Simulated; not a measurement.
# Neighbours in Cr₂CdSe₄, shell by shell

Cr₂CdSe₄, cubic, space group Fd3̄m (No. 227), with a = 10.552 Å. Cell and atoms were relaxed with LDA.

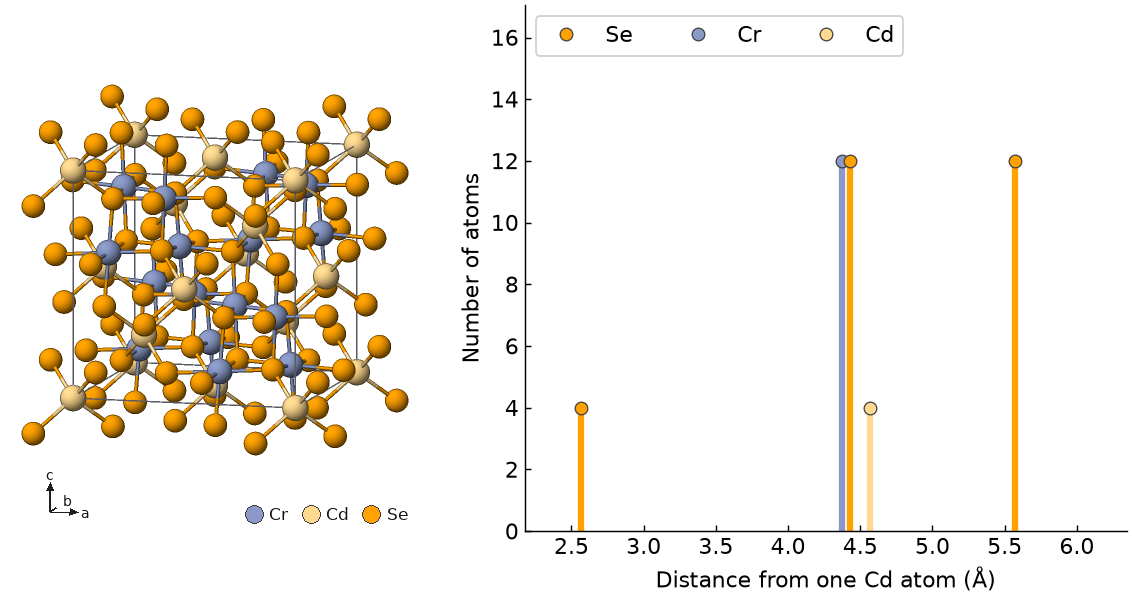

Counting outward from one Cd, the atoms come in shells: 4 Se at 2.56 Å, 12 Cr at 4.37 Å, 12 Se at 4.43 Å and 4 Cd at 4.57 Å. A pair distribution function has its peaks at these distances, each broadened by the atoms' motion. The nearest other Cd atoms lie 4.57 Å away, 1.78 times as far as the first shell.

```
distance (Å)  element  atoms
       2.564       Se      4
       4.375       Cr     12
       4.432       Se     12
       4.569       Cd      4
       5.569       Se     12
```

The relaxed cell's volume is 4.9 % smaller than the measured one.

Cost of the run (cell relaxation, LDA, spin-polarised, Cr2CdSe4, 14 atoms, k-mesh 5×5×5, cutoff 420 eV): 2 min of wall time on 4 threads of Arm Neoverse V1, shared host.
